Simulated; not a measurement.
## Charge state +1 of V_Sr in SrO (Fm-3m)

One charge state (+1) of a vacancy in SrO (Fm-3m), run in a cell of 54 host atoms with 1 Sr taken out.

Method: plane-wave PAW DFT, r2SCAN; relaxation and single points of a defect supercell at fixed charge in a uniform background.

## (1) The structure

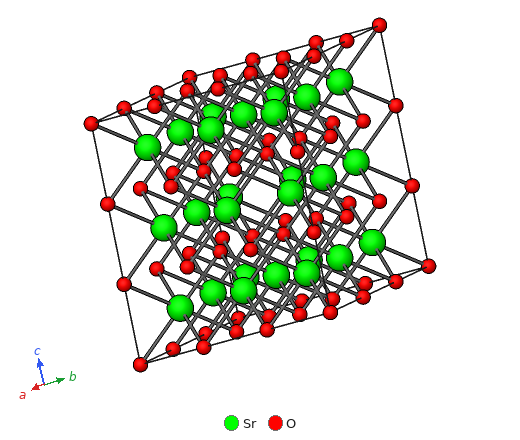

The starting structure, seen slightly off an axis (strontium green, oxygen red). Bonds to atoms that aren't drawn are left out. Some periodic images of atoms are drawn too.

The cell holds 53 atoms: 26 Sr and 27 O. Its edges and angles: a = 10.618 Å, b = 10.618 Å, c = 10.618 Å, α = 60.0°, β = 60.0°, γ = 60.0°. It derives from SrO (space group Fm-3m). Nearest the centre at fractional (0.500, 0.500, 0.500): O47 at 2.50 Å, O51 at 2.50 Å, O35 at 2.50 Å, O29 at 2.50 Å, O45 at 2.50 Å, O33 at 2.50 Å, Sr28 at 3.54 Å, Sr11 at 3.54 Å. The cell carries charge +1.

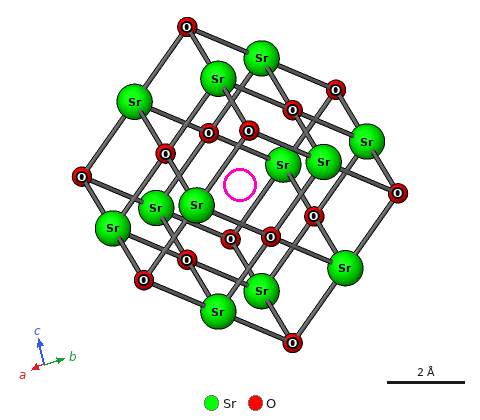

The atoms within 5 Å of the centre. A ring marks the centre wherever it is empty.

The host's dielectric constants go in as inputs: 3.86 for the electrons alone, 21.43 with the ions, computed on the host (DFPT, PBEsol, on the r2SCAN cell), and a cell off the functional's own equilibrium shifts the ionic part.

The relaxed host is scaled by −3.0 % along all axes; the dielectric constants are those of the unstrained host.

The cell's shortest repeat is 10.6 Å.

The total moment is held at 1 μB.

## (2) Relaxation, r2SCAN

Random displacements of about 0.05 Å break the site symmetry at the start, so that the relaxation can reach a distorted minimum if there is one. Forces are taken at one point at (¼, ¼, ¼). The cell holds 1 electron fewer than the neutral one, with a uniform background that keeps it neutral on the whole. The electron count is odd, so at least one spin is unpaired; this run locks the moment at 1 μB.

qp1_M1.relax/input.yaml reads:

```yaml
crystal:
  lattice:
    - [0.0, 7.50819569, 7.50819569]
    - [7.50819569, 0.0, 7.50819569]
    - [7.50819569, 7.50819569, 0.0]
  atoms:
    - { symbol: Sr, position: [0.16666667, 0.16666667, 0.16666667] }
    - { symbol: O, position: [0.0, 0.0, 0.0] }
    - { symbol: Sr, position: [0.16666667, 0.16666667, 0.5] }
    - { symbol: O, position: [0.0, 0.0, 0.33333333] }
    - { symbol: Sr, position: [0.16666667, 0.16666667, 0.83333333] }
    - { symbol: O, position: [0.0, 0.0, 0.66666667] }
    - { symbol: Sr, position: [0.16666667, 0.5, 0.16666667] }
    - { symbol: O, position: [0.0, 0.33333333, 0.0] }
    - { symbol: Sr, position: [0.16666667, 0.5, 0.5] }
    - { symbol: O, position: [0.0, 0.33333333, 0.33333333] }
    - { symbol: Sr, position: [0.16666667, 0.5, 0.83333333] }
    - { symbol: O, position: [0.0, 0.33333333, 0.66666667] }
    - { symbol: Sr, position: [0.16666667, 0.83333333, 0.16666667] }
    - { symbol: O, position: [0.0, 0.66666667, 0.0] }
    - { symbol: Sr, position: [0.16666667, 0.83333333, 0.5] }
    - { symbol: O, position: [0.0, 0.66666667, 0.33333333] }
    - { symbol: Sr, position: [0.16666667, 0.83333333, 0.83333333] }
    - { symbol: O, position: [0.0, 0.66666667, 0.66666667] }
    - { symbol: Sr, position: [0.5, 0.16666667, 0.16666667] }
    - { symbol: O, position: [0.33333333, 0.0, 0.0] }
    - { symbol: Sr, position: [0.5, 0.16666667, 0.5] }
    - { symbol: O, position: [0.33333333, 0.0, 0.33333333] }
    - { symbol: Sr, position: [0.5, 0.16666667, 0.83333333] }
    - { symbol: O, position: [0.33333333, 0.0, 0.66666667] }
    - { symbol: Sr, position: [0.5, 0.5, 0.16666667] }
    - { symbol: O, position: [0.33333333, 0.33333333, 0.0] }
    - { symbol: O, position: [0.33333333, 0.33333333, 0.33333333] }
    - { symbol: Sr, position: [0.5, 0.5, 0.83333333] }
    - { symbol: O, position: [0.33333333, 0.33333333, 0.66666667] }
    - { symbol: Sr, position: [0.5, 0.83333333, 0.16666667] }
    - { symbol: O, position: [0.33333333, 0.66666667, 0.0] }
    - { symbol: Sr, position: [0.5, 0.83333333, 0.5] }
    - { symbol: O, position: [0.33333333, 0.66666667, 0.33333333] }
    - { symbol: Sr, position: [0.5, 0.83333333, 0.83333333] }
    - { symbol: O, position: [0.33333333, 0.66666667, 0.66666667] }
    - { symbol: Sr, position: [0.83333333, 0.16666667, 0.16666667] }
    - { symbol: O, position: [0.66666667, 0.0, 0.0] }
    - { symbol: Sr, position: [0.83333333, 0.16666667, 0.5] }
    - { symbol: O, position: [0.66666667, 0.0, 0.33333333] }
    - { symbol: Sr, position: [0.83333333, 0.16666667, 0.83333333] }
    - { symbol: O, position: [0.66666667, 0.0, 0.66666667] }
    - { symbol: Sr, position: [0.83333333, 0.5, 0.16666667] }
    - { symbol: O, position: [0.66666667, 0.33333333, 0.0] }
    - { symbol: Sr, position: [0.83333333, 0.5, 0.5] }
    - { symbol: O, position: [0.66666667, 0.33333333, 0.33333333] }
    - { symbol: Sr, position: [0.83333333, 0.5, 0.83333333] }
    - { symbol: O, position: [0.66666667, 0.33333333, 0.66666667] }
    - { symbol: Sr, position: [0.83333333, 0.83333333, 0.16666667] }
    - { symbol: O, position: [0.66666667, 0.66666667, 0.0] }
    - { symbol: Sr, position: [0.83333333, 0.83333333, 0.5] }
    - { symbol: O, position: [0.66666667, 0.66666667, 0.33333333] }
    - { symbol: Sr, position: [0.83333333, 0.83333333, 0.83333333] }
    - { symbol: O, position: [0.66666667, 0.66666667, 0.66666667] }
  host:
    repeats: [3, 3, 3]
    atoms:
      - { symbol: Sr, position: [0.5, 0.5, 0.5] }
      - { symbol: O, position: [0.0, 0.0, 0.0] }
total_charge: 1
basis:
  ecutwfc: 500
  xc_grid: 2
hamiltonian:
  xc: r2scan
  pseudopotentials: { kind: paw, paw: { folder: soft_1 } }
kpoints:
  mp_grid: { grid: [1, 1, 1], shift: [0.25, 0.25, 0.25] }
magnetization:
  spin_polarized: true
  initial_magnetization: 1
  spin_locking: { lock_magnetization: hard }
scf:
  occupations: { method: fixed }
  max_iter: 100
output:
  forces: true
  charged_corrections:
    epsilon: 3.86
    static_epsilon: 21.43
    defect_position: [0.5, 0.5, 0.5]
relax:
  f_tol: 0.02
  max_steps: 80
  random_displacement: { amplitude: 0.05, seed: 9380 }
checkpoint:
  write: "../qp1_M1.relax.run"
  compress: false
  write_wavefunctions: true
  write_every: 100000
```

Launch:

```sh
$ dft run input.yaml --threads 8 --pin off --max-ram 15073MiB --backend cpu --events-out ev --progress --plain --runs-dir out
```

Numbers of over 12 decimals in the logs are rounded to 6 here.

The program printed:

```text
[... repeated set-up lines and file paths are left out, and long positions are rounded to six places ...]
Warning: This run holds its total moment fixed (magnetization.spin_locking.lock_magnetization: hard) and mixes its density by anderson or broyden (scf.mixing.algorithm, typed or taken by auto). [...]
Engine: dft, aarch64-unknown-linux-gnu
Pseudopotentials: kind: paw
Pseudopotential: Sr, paw, valence charge 10, recommended cutoff 500 eV (meta_gga), soft_1/Sr.paw
Pseudopotential: O, paw, valence charge 6, recommended cutoff 500 eV (meta_gga), soft_1/O.paw
Functional definition: r2SCAN
  parameter k0 = 0.174
  parameter k1 = 0.065
  parameter a1 = 4.9479
  exchange = r2scan_x(k0 = k0, k1 = k1, a1 = a1)
  correlation = r2scan_c
Crystal: 53 atoms, lattice volume = 846.519 Å³
Basis set: ecut = 500 eV, 21595 PW (Γ), exchange–correlation on 160×160×160 points (8 copies of the dense FFT grid, shifted against one another)
Bands: 264, of which v1, the nominal top of the filled ones, is band 211 counted from 1 (210 counted from 0)
Symmetry: 1 space group operations
k-points: 1
Non-local potential: Sr, projectors of the file, l = 0: 3, l = 1: 2, l = 2: 2
Non-local potential: O, projectors of the file, l = 0: 2, l = 1: 2, l = 2: 1
PAW form: soft (Blöchl's): semilocal exchange-correlation on the pseudo side does not see the compensation charge
PAW frozen core: Sr, regenerated for the run's functional (the file was generated under x = pbe(κ = 0.804, μ = 0.219515), c = pbe(β = 0.066725))
PAW frozen core: O, regenerated for the run's functional (the file was generated under x = pbe(κ = 0.804, μ = 0.219515), c = pbe(β = 0.066725))
PAW one-centre angular grid: Sr, 302 points (default); XC on 160 Gauss nodes
PAW one-centre angular grid: O, 302 points (default); XC on 160 Gauss nodes
Initial density: superposition of atomic densities (chi_scale 0.1, normalization cell, long waves kept (reshape's long-wave potential 0.25 eV rms))
Starting moments: Σ|m| = 1 μB on 53 of 53 sites
Initial wavefunctions: pseudopotential atomic-orbital guess
Functional: x = r2scan, c = r2scan; τ floored in thin density (d = 2e-4 eV/Å³)
SCF iter   1: F=—  HF=-107875.747772 eV  |F-HF|=—  |Δ(HF+E_count)|=         —  Δρ=4.25e-2 (↑3.86e-2 ↓4.25e-2)  dr2=6.47e1  dr2_τ=7.11e-1  dr2_m=2.68e-1  M=1.000 μB ∫|m|=1.092 μB  β_m=1.20  ethr=3.10e-3  ⟨swp⟩=13.0  Hψ=2674  notcnv=0  defer=104
preconditioner: auto → Resta (q_TF=auto, 2.428 Å⁻¹)  ε∞=3.3  [insulator: Δε(μ)=0.231 eV  Ē_g=16.289 eV  n_scr=180 (ndim 8)  ℏωp=24.5 eV  f_vac=0.001  ε∞_Penn≈3.3]
spin=Collinear: Resta preconditioning applied to the charge; magnetization (m = ρ↑ − ρ↓) channel mixes plain (no charge-response kernel on spin).
SCF iter   2: F=—  HF=-107872.593545 eV  |F-HF|=—  |Δ(HF+E_count)|=    3.15e0  Δρ=2.71e-2 (↑2.71e-2 ↓2.65e-2)  dr2=3.23e1  dr2_τ=4.91e-1  dr2_m=7.91e-2  M=1.000 μB ∫|m|=1.401 μB  β_m=1.20  ethr=3.10e-3  ⟨swp⟩=4.0  Hψ=1121  notcnv=0  defer=101  κ⁻¹=1.0e0(r=1)
SCF iter   3: F=—  HF=-107871.492066 eV  |F-HF|=—  |Δ(HF+E_count)|=    1.10e0  Δρ=2.10e-2 (↑2.00e-2 ↓2.10e-2)  dr2=1.70e1  dr2_τ=2.14e-1  dr2_m=3.21e-1  M=1.000 μB ∫|m|=1.973 μB  β_m=1.20  ethr=3.10e-3  ⟨swp⟩=2.5  Hψ=948  notcnv=0  defer=101  κ⁻¹=2.6e-1(r=2)
SCF iter   4: F=—  HF=-107871.393644 eV  |F-HF|=—  |Δ(HF+E_count)|=   9.84e-2  Δρ=2.03e-2 (↑2.03e-2 ↓1.94e-2)  dr2=1.76e1  dr2_τ=2.12e-1  dr2_m=2.55e-1  M=1.000 μB ∫|m|=1.757 μB  β_m=1.20  ethr=3.10e-3  ⟨swp⟩=3.0  Hψ=694  notcnv=0  defer=101  κ⁻¹=1.1e-1(r=3)
SCF iter   5: F=—  HF=-107871.407690 eV  |F-HF|=—  |Δ(HF+E_count)|=   1.40e-2  Δρ=1.65e-2 (↑1.65e-2 ↓1.22e-2)  dr2=7.53e0  dr2_τ=7.05e-2  dr2_m=3.12e-1  M=1.000 μB ∫|m|=2.880 μB  β_m=1.20  ethr=3.10e-3  ⟨swp⟩=2.0  Hψ=569  notcnv=0  defer=101  κ⁻¹=3.2e-2(r=4)
SCF iter   6: F=—  HF=-107871.365432 eV  |F-HF|=—  |Δ(HF+E_count)|=   4.23e-2  Δρ=1.62e-2 (↑1.62e-2 ↓1.07e-2)  dr2=6.44e0  dr2_τ=7.36e-2  dr2_m=4.11e-1  M=1.000 μB ∫|m|=2.512 μB  β_m=1.20  ethr=1.79e-3  ⟨swp⟩=2.0  Hψ=438  notcnv=0  defer=101  κ⁻¹=1.2e-2(r=5)
SCF iter   7: F=—  HF=-107871.612265 eV  |F-HF|=—  |Δ(HF+E_count)|=   2.47e-1  Δρ=1.36e-2 (↑1.19e-2 ↓1.36e-2)  dr2=6.03e0  dr2_τ=8.20e-2  dr2_m=3.44e-1  M=1.000 μB ∫|m|=2.598 μB  β_m=1.20  ethr=1.53e-3  ⟨swp⟩=2.5  Hψ=768  notcnv=0  defer=102  κ⁻¹=1.1e-2(r=6)
SCF iter   8: F=—  HF=-107871.593173 eV  |F-HF|=—  |Δ(HF+E_count)|=   1.91e-2  Δρ=9.14e-3 (↑7.12e-3 ↓9.14e-3)  dr2=2.17e0  dr2_τ=2.82e-2  dr2_m=1.70e-1  M=1.000 μB ∫|m|=2.898 μB  β_m=1.20  ethr=1.43e-3  ⟨swp⟩=2.0  Hψ=567  notcnv=0  defer=101  κ⁻¹=4.5e-3(r=7)
SCF iter   9: F=—  HF=-107871.798403 eV  |F-HF|=—  |Δ(HF+E_count)|=   2.05e-1  Δρ=1.78e-2 (↑8.06e-3 ↓1.78e-2)  dr2=5.37e0  dr2_τ=7.48e-2  dr2_m=6.48e-1  M=1.000 μB ∫|m|=3.120 μB  β_m=1.20  ethr=5.15e-4  ⟨swp⟩=2.5  Hψ=627  notcnv=0  defer=103  κ⁻¹=1.4e-3(r=8)
SCF iter  10: F=—  HF=-107871.787001 eV  |F-HF|=—  |Δ(HF+E_count)|=   1.14e-2  Δρ=1.62e-2 (↑7.36e-3 ↓1.62e-2)  dr2=4.75e0  dr2_τ=5.95e-2  dr2_m=5.01e-1  M=1.000 μB ∫|m|=3.069 μB  β_m=1.20  ethr=5.15e-4  ⟨swp⟩=2.0  Hψ=500  notcnv=0  defer=102  κ⁻¹=5.2e-4(r=8)
SCF iter  11: F=—  HF=-107871.799482 eV  |F-HF|=—  |Δ(HF+E_count)|=   1.25e-2  Δρ=1.72e-2 (↑7.61e-3 ↓1.72e-2)  dr2=5.15e0  dr2_τ=6.64e-2  dr2_m=5.79e-1  M=1.000 μB ∫|m|=3.126 μB  β_m=1.20  ethr=5.15e-4  ⟨swp⟩=1.0  Hψ=435  notcnv=0  defer=101  κ⁻¹=5.6e-5(r=8)
SCF iter  12: F=—  HF=-107871.812499 eV  |F-HF|=—  |Δ(HF+E_count)|=   1.30e-2  Δρ=1.75e-2 (↑8.00e-3 ↓1.75e-2)  dr2=5.34e0  dr2_τ=6.99e-2  dr2_m=6.12e-1  M=1.000 μB ∫|m|=3.137 μB  β_m=1.20  ethr=5.15e-4  ⟨swp⟩=1.0  Hψ=564  notcnv=0  defer=101  κ⁻¹=4.8e-5(r=8)
SCF iter  13: F=—  HF=-107871.745209 eV  |F-HF|=—  |Δ(HF+E_count)|=   6.73e-2  Δρ=1.46e-2 (↑8.23e-3 ↓1.46e-2)  dr2=3.97e0  dr2_τ=5.30e-2  dr2_m=4.85e-1  M=1.000 μB ∫|m|=3.021 μB  β_m=1.20  ethr=5.15e-4  ⟨swp⟩=2.0  Hψ=623  notcnv=0  defer=101  κ⁻¹=1.1e-4(r=8)
SCF iter  14: F=—  HF=-107871.691111 eV  |F-HF|=—  |Δ(HF+E_count)|=   5.41e-2  Δρ=8.82e-3 (↑6.56e-3 ↓8.82e-3)  dr2=1.66e0  dr2_τ=2.38e-2  dr2_m=1.86e-1  M=1.000 μB ∫|m|=3.042 μB  β_m=1.20  ethr=5.15e-4  ⟨swp⟩=2.5  Hψ=729  notcnv=0  defer=103  κ⁻¹=8.2e-5(r=8)
SCF iter  15: F=—  HF=-107871.837270 eV  |F-HF|=—  |Δ(HF+E_count)|=   1.46e-1  Δρ=1.54e-2 (↑1.12e-2 ↓1.54e-2)  dr2=5.08e0  dr2_τ=6.82e-2  dr2_m=5.68e-1  M=1.000 μB ∫|m|=3.379 μB  β_m=1.20  ethr=3.94e-4  ⟨swp⟩=2.5  Hψ=809  notcnv=0  defer=103  κ⁻¹=1.5e-4(r=8)
[...]
SCF iter  12: F=—  HF=-107872.965973 eV  |F-HF|=—  |Δ(HF+E_count)|=   1.77e-7  Δρ=6.64e-6 (↑6.64e-6 ↓4.80e-6)  dr2=7.89e-7  dr2_τ=1.51e-8  dr2_m=1.21e-7  M=1.000 μB ∫|m|=3.232 μB  β_m=1.20  ethr=1.93e-10  ⟨swp⟩=2.0  Hψ=687  notcnv=0  defer=95  κ⁻¹=4.5e-5(r=8)
SCF iter  13: F=—  HF=-107872.965973 eV  |F-HF|=—  |Δ(HF+E_count)|=   2.27e-8  Δρ=2.38e-6 (↑2.05e-6 ↓2.38e-6)  dr2=1.01e-7  dr2_τ=1.92e-9  dr2_m=1.01e-8  M=1.000 μB ∫|m|=3.232 μB  β_m=1.20  ethr=1.87e-10  ⟨swp⟩=2.0  Hψ=617  notcnv=0  defer=95  κ⁻¹=5.2e-5(r=8)
SCF iter  14: F=—  HF=-107872.965973 eV  |F-HF|=—  |Δ(HF+E_count)|=   1.88e-8  Δρ=1.72e-6 (↑1.72e-6 ↓1.46e-6)  dr2=4.93e-8  dr2_τ=7.89e-10  dr2_m=3.03e-9  M=1.000 μB ∫|m|=3.232 μB  β_m=1.20  ethr=2.38e-11  ⟨swp⟩=3.5  Hψ=1222  notcnv=0  κ⁻¹=5.0e-4(r=8)
SCF iter  15: F=—  HF=-107872.965973 eV  |F-HF|=—  |Δ(HF+E_count)|=   1.87e-8  Δρ=1.47e-6 (↑1.47e-6 ↓9.84e-7)  dr2=3.26e-8  dr2_τ=4.60e-10  dr2_m=3.12e-9  M=1.000 μB ∫|m|=3.232 μB  β_m=1.20  ethr=1.17e-11  ⟨swp⟩=3.0  Hψ=1116  notcnv=0  κ⁻¹=1.0e-4(r=8)
SCF iter  16: F=—  HF=-107872.965973 eV  |F-HF|=—  |Δ(HF+E_count)|=   6.69e-9  Δρ=1.44e-6 (↑1.44e-6 ↓7.17e-7)  dr2=2.93e-8  dr2_τ=4.32e-10  dr2_m=3.37e-9  M=1.000 μB ∫|m|=3.233 μB  β_m=1.20  ethr=7.75e-12  ⟨swp⟩=3.0  Hψ=1078  notcnv=0  κ⁻¹=8.0e-4(r=8)
SCF iter  17: F=-107872.965973 eV  HF=-107872.965973 eV  |F-HF|=7.28e-11  |Δ(HF+E_count)|=   2.46e-9  Δρ=6.61e-7 (↑6.61e-7 ↓5.11e-7)  dr2=6.67e-9  dr2_τ=5.90e-11  dr2_m=3.30e-10  M=1.000 μB ∫|m|=3.233 μB  ethr=6.97e-12  ⟨swp⟩=3.0  Hψ=1088  notcnv=0
SCF 5 converged in 17 iterations: F = -107872.965973 eV  dr2 = 6.67e-9
relax step   5: F+E_penalty+E_count = -107872.96597349 eV  Δ(F+E_penalty+E_count) = -9.432e-4 eV  max|allowed force component| = 1.699e-2 eV/Å  Δτ_max = 0.0094 Å  (17 SCF iters, accepted)
NSCF: frozen V_eff on 1 k-points
the band table was solved once a step of the walk had ended and its energy, with any forces and stress, was formed, with the checks that follow a solve (2785 applications of the Hamiltonian). They found nothing against the state; [...]
iter 1 solved again at ethr=1.66e-12 eV; its pass at ethr=3.10e-3 eV (dr2=7.00e-9 eV) is discarded
SCF iter   1: F=—  HF=-107872.965973 eV  |F-HF|=—  |Δ(HF+E_count)|=         —  Δρ=6.62e-7 (↑6.62e-7 ↓5.11e-7)  dr2=6.65e-9  dr2_τ=5.90e-11  dr2_m=3.30e-10  M=1.000 μB ∫|m|=3.233 μB  β_m=1.20  ethr=1.66e-12  ⟨swp⟩=2.0  Hψ=1878  notcnv=0
SCF iter   2: F=-107872.965973 eV  HF=-107872.965973 eV  |F-HF|=8.00e-10  |Δ(HF+E_count)|=  6.11e-10  Δρ=5.75e-7 (↑5.75e-7 ↓4.38e-7)  dr2=4.15e-9  dr2_τ=4.55e-11  dr2_m=2.68e-10  M=1.000 μB ∫|m|=3.233 μB  ethr=1.58e-12  ⟨swp⟩=2.0  Hψ=904  notcnv=0
SCF 6 converged in 2 iterations: F = -107872.965973 eV  dr2 = 4.15e-9
NSCF: frozen V_eff on 1 k-points
the band table was solved once a step of the walk had ended and its energy, with any forces and stress, was formed, with the checks that follow a solve (1881 applications of the Hamiltonian). They found nothing against the state; [...]
SCF converged after 2 iterations
Stability not checked: this state was not tested for a lower state beside it, because the mixer in use, unlike msr1, does not test its closes by its own steps (another_mixer; see scf.mixing.algorithm and scf.lower_state_search)
Magnetization: 1.0000 μB (211.0000 up, 210.0000 down)
Absolute magnetization: 3.2358 μB (∫|ρ↑−ρ↓|, with the PAW one-centre terms)
Spin contamination: 1.0077 ħ² per cell (⟨S²⟩ above its minimum at these occupations)
Per-site moments (μB) at R_I (Å): [(-0.000224327, 1.029597), (0.253534, 1.026170), (9.134692605996228e-7, 1.029657), [... 50 left out ...]
Free energy (F): -107872.965973 eV
Harris-Foulkes:  -107872.965973 eV  (|F-HF|=8.00e-10)
Internal energy: -107872.965973 eV  (E = F + TS)
E sigma→0 (E₀):  -107872.965973 eV
Fermi energy:    7.961495 (↑ 7.961495, ↓ 7.956197) eV
--- Per-component energies (eV) ---
  E_band       = -1563.276044
  E_kinetic    = 10784.356617
  E_local      = -23314.174379  (includes V_loc(G=0)·N_el)
  E_nonlocal   = 7456.024642
  E_hartree    = 6362.384078
  E_xc         = -6273.905037
  E_vxc        = -7289.748102  (∫ρ·V_xc dr)
  E_paw        = -74954.004566  (= ΣΔE_a)
  E_vpaw       = -2340.638363  (= ΣTr[D̂ρ^β])
  E_aug_tail   = 0.006978  (compensation charges beyond the density's cutoff)
  E_vtau       = 416.128682  (kinetic-family band-sum trace: ∫τ·v_τ [+ j·A + Jᵃ·Aᵃ] dr)
  E_ewald      = -27928.994956
  E_core_change = -4.659352  (= ΣΔE_core)
  E_smearing   = -0.000000  (= −TS)
  E_closure    = 0.000000  (closes the sum)
  E_deformation_potential = 19.722009  (in the stress; not in F)
  Σ components = -107872.965973   (vs F -107872.965973, Δ=0.00e0)
--- Forces (eV/Å), atoms counted from 1 ---
  atom   1  Sr    -0.00013657     0.00571319    -0.00330028
  atom   2  O      0.00040018    -0.00030955    -0.00197919
  [... 6 atoms left out ...]
  atom   9  Sr    -0.00114807    -0.00503324    -0.01073096
  [... 1 atom left out ...]
  atom  11  Sr     0.01133880    -0.00074400    -0.01013366
  [... 17 atoms left out ...]
  atom  29  O      0.00113972    -0.00036236    -0.00099501
  atom  30  Sr     0.00015612    -0.01240511     0.01317414
  [... 1 atom left out ...]
  atom  32  Sr     0.01025813    -0.00362657     0.01181224
  atom  33  O     -0.00183121    -0.00126322     0.00081269
  [... 1 atom left out ...]
  atom  35  O      0.00090933     0.00155049    -0.00042704
  [... 9 atoms left out ...]
  atom  45  O     -0.00136233    -0.00127161     0.00202298
  [... 1 atom left out ...]
  atom  47  O      0.00210926    -0.00035497     0.00102940
  [... 3 atoms left out ...]
  atom  51  O     -0.00062214    -0.00005908    -0.00121846
  [... 2 atoms left out ...]
  max |Σ_I F_I| component: 5.85e-3 eV/Å
--- Charged-cell corrections in eV (Makov–Payne, q = +1.000 e, ε = 21.430) ---
  F (periodic)     = -107872.965973  (uncorrected; the corrections below are reported, never added to it)
  E_corr1          = +0.102579  (monopole, q²α_M/2εL)
  F Makov-Payne    = -107872.863394  (F + E_corr1; no measured alignment; for a localised charge, not one spread in a band: unchecked)
  no potential alignment in this run, which stands beside a crystal: run the host's input off dft write-host-input, and read the two finished runs by dft place-levels (neither reads a slab, a wire or a sheet, whose cell leaves a vacuum)
--- Band table (eV) ---
  k-point 0 ↑: bands = ["-24.9231", "-24.8401", "-24.8055", "-24.8010", [... 256 left out ...] "16.7477", "16.8182", "16.8200", "16.8349"]
  k-point 0 ↓: bands = ["-24.9208", "-24.8385", "-24.8034", "-24.8006", [... 256 left out ...] "16.7481", "16.8195", "16.8251", "16.8427"]
--- Relaxed structure (5 steps of the walk, 5 accepted, 0 SCFs on fresh bases) ---
  F+E_penalty+E_count = -107872.96597349 eV   max|allowed force component| = 1.699e-2 eV/Å
  atoms:
    - { symbol: Sr, position: [0.166440, 0.165515, 0.167386] }
    - { symbol: O, position: [0.000230, -0.000781, 0.000784] }
    [... 6 atoms left out ...]
    - { symbol: Sr, position: [0.171662, 0.499450, 0.501023] }
    [... 1 atom left out ...]
    - { symbol: Sr, position: [0.172051, 0.499304, 0.828844] }
    [... 17 atoms left out ...]
    - { symbol: O, position: [0.322699, 0.321721, 0.678266] }
    - { symbol: Sr, position: [0.500043, 0.827394, 0.172915] }
    [... 1 atom left out ...]
    - { symbol: Sr, position: [0.500071, 0.827687, 0.500678] }
    - { symbol: O, position: [0.322375, 0.676852, 0.323369] }
    [... 1 atom left out ...]
    - { symbol: O, position: [0.322615, 0.676947, 0.678334] }
    [... 9 atoms left out ...]
    - { symbol: O, position: [0.677819, 0.321427, 0.323379] }
    [... 1 atom left out ...]
    - { symbol: O, position: [0.678027, 0.321589, 0.678350] }
    [... 3 atoms left out ...]
    - { symbol: O, position: [0.677757, 0.676698, 0.323446] }
    [... 2 atoms left out ...]
```

Wall time 3.6 min (8 threads of Arm Neoverse V2, shared host); peak memory 3.5 GiB.

(Continued in part 2 of 2.)

[Logs are printed without paths, hosts, clocks, repeated set-up lines and the standing remarks that a program may print on its own settings, such as how far it seeks lower states.]

[Hosts, paths, dates, database ids (printed as entryN), source tags and the programs' standing remarks are cut or masked in the printed files.]

[A defect's name tells the site on which it was built; relaxed atoms can leave that site.]

[For some hosts the program warned that the k-mesh of the response run may be too coarse for force constants and the static dielectric constant; such warnings are not shown here.]
